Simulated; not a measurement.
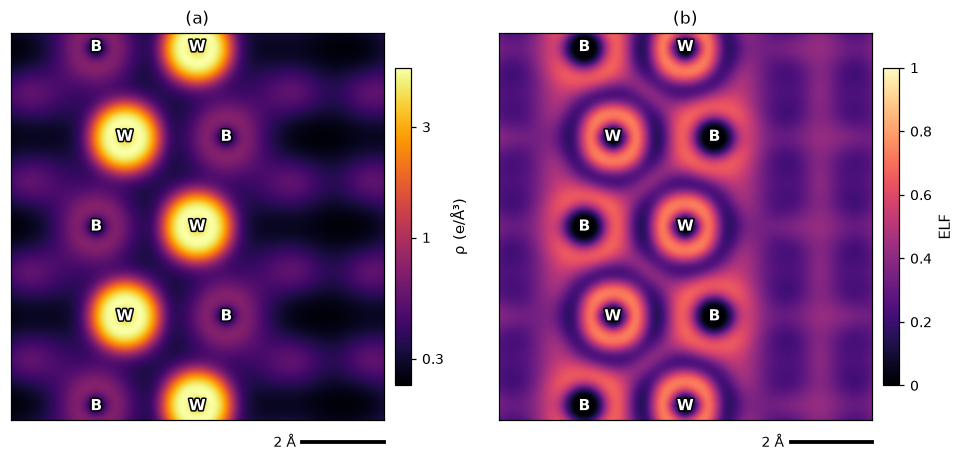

BW. (a) valence electron density; (b) ELF on the (101) plane of the conventional cell.

Space group Cmcm; a structure from a database of computed crystals, not necessarily the ambient phase; computed pressure about −10 GPa in this cell.

These are results of Kohn-Sham DFT of a periodic cell, LDA, built-in PAW, not measurements.

The density is the valence pseudo-density of a PAW calculation; it isn't the true density close to the nuclei.

Q: Interpret the plot.

A:
- Atoms in the plane: W and B.
- B–W (2.32 Å): the density is about 0.52 e/Å³ at the midpoint; the ELF peaks at about 0.65 in the valence shell of B, 0.8 Å from its nucleus, and is about 0.30 at the midpoint.
- W–W (2.84 Å): ρ at the midpoint is about 0.36 e/Å³; the ELF is about 0.40 at the midpoint.
- B–W (2.50 Å): the density is about 0.38 e/Å³ at the midpoint; the ELF peaks at about 0.65 in the valence shell of B, 0.8 Å from its nucleus, and is about 0.25 at the midpoint.
- Between the atoms the lowest density in this plane is 0.24 e/Å³.
- The features right at W lie inside the PAW spheres, where the map follows smoothed inner orbitals and isn't to be read closely.

Q: Does the calculation give a band gap?

A: It is gapless in this calculation (a metal or semimetal).

Time and hardware: a run of the LDA single point behind this (4 atoms in its input) took 7.3 s of wall time on one thread of Intel Xeon at 2.3 GHz, with a peak memory of 0.42 GiB. The command was `dft run input.yaml --threads 1 --pin off --max-ram 3584MiB --backend cpu --events-out ev --progress --plain --runs-dir out`. The host was shared, so the time is rough. The program was a development build.
